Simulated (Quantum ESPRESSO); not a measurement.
## AgBr: heat capacity C_V against temperature, fitted and tested on a withheld row

The database entry behind the starting cell differs from later determinations by our own check (about 0.6 % short of the room-temperature cell), so it need not match the best structure at ambient conditions.

System: AgBr, 1 Ag and 1 Br in the cell, space group Fm-3m. Cell as run: a = 3.949, b = 3.949, c = 3.949 Å, angles 60.0, 60.0, 60.0°, 2 atoms. From the study “AgBr (Fm-3m): interpolated phonons against the q mesh”.

Method: DFT LDA, scalar-relativistic, plane waves, JTH PAW pseudopotentials (Quantum ESPRESSO 7.5). Settings shared by all rows: cutoff 40 Ry, 12×12×12 k-mesh, fixed occupations, 4×4×4 q-mesh, acoustic sum rule “simple”, DOS mesh 14×14×14. These are harmonic frequencies at zero temperature: anharmonic shifts and linewidths and thermal expansion are left out.

Harmonic thermodynamic functions per atom, summed over the density of states scaled to three modes an atom; melting is ignored.

Results; the value marked ? is withheld:

```csv
temperature (K),heat capacity C_V (J/mol-atom/K)
0,0.00
50,15.58
100,21.74
200,?
300,24.54
400,24.72
500,24.80
600,24.84
700,24.87
800,24.89
900,24.90
1000,24.91
```

Q: Choose a law, fit it, and give the withheld heat capacity C_V (temperature = 200 K).

**Law.** At high temperature the harmonic heat capacity approaches 3R as C_V = 3R (1 − Θ²/20T² + b/T⁴), a parabola in 1/T², with Θ the second-moment Debye temperature. Only rows above 0.85 × 3R are used. In symbols, C_V = c0 + c1 w + c2 w², w = 10⁴/T², with heat capacity C_V in J/mol-atom/K.

**Fit.** Least squares on 9 rows gives c0 = 24.9461, c1 = -3.6984 and c2 = 0.49222.

```csv
temperature (K),w,computed,fit,computed − fit
100,1,21.74,21.740,0.000
300,0.11111,24.54,24.541,-0.001
400,0.0625,24.72,24.717,0.003
500,0.04,24.80,24.799,0.001
600,0.027778,24.84,24.844,-0.004
700,0.020408,24.87,24.871,-0.001
800,0.015625,24.89,24.888,0.002
900,0.012346,24.90,24.901,-0.001
1000,0.01,24.91,24.909,0.001
```

The intercept, 24.95, stands against 3R = 24.94 J/(mol K). From the linear term, Θ = √(−20 × 10⁴ c1 / c0) = 172 K.

**Prediction.** At temperature = 200 K, w = 0.25, so the law predicts 24.052 J/mol-atom/K. The computed value is 24.06 J/mol-atom/K, 0.008 above the prediction (under 0.1 % of it). The row lies between fitted rows, so this is an interpolation. The miss is 4.2 times the rms residual of the fit, 0.002.

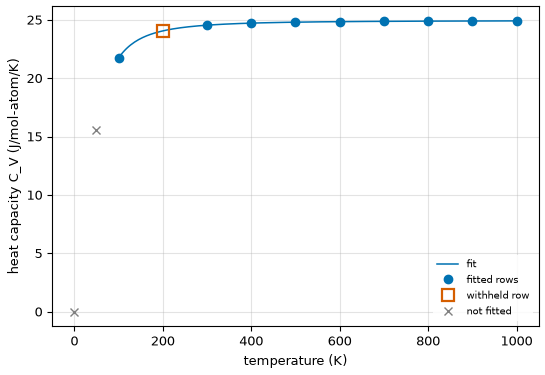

The rows, the fitted law and the withheld row.

Wall times in the study that this comes from, which may hold more runs than are used here (LDA, AgBr, 2 atoms, k-mesh 12×12×12, cutoff 40 Ry), on shared hosts:

| program | run | q-mesh | hardware | wall time |
| --- | --- | --- | --- | --- |
| Quantum ESPRESSO's pw.x | SCF | – | 4 MPI ranks of Intel Xeon 6975P-C (Granite Rapids) | 4.3 s |
| Quantum ESPRESSO's ph.x | phonons by linear response | 4×4×4 | 4 MPI ranks of Intel Xeon 6975P-C (Granite Rapids) | 22 min |
| Quantum ESPRESSO's matdyn.x | phonon density of states | 4×4×4 | 1 thread of Intel Xeon 6975P-C (Granite Rapids) | 1.5 s |

Each time is that of one step. Some steps read the files of earlier runs, which need not all be listed here.

[Host names and launcher messages were left out of these logs when they were recorded.]

[Logs are printed without paths, hosts, clocks, repeated set-up lines and the standing remarks that a program may print on its own settings, such as how far it seeks lower states.]

[Hosts, paths, dates, database ids (printed as entryN), source tags and the programs' standing remarks are cut or masked in the printed files.]
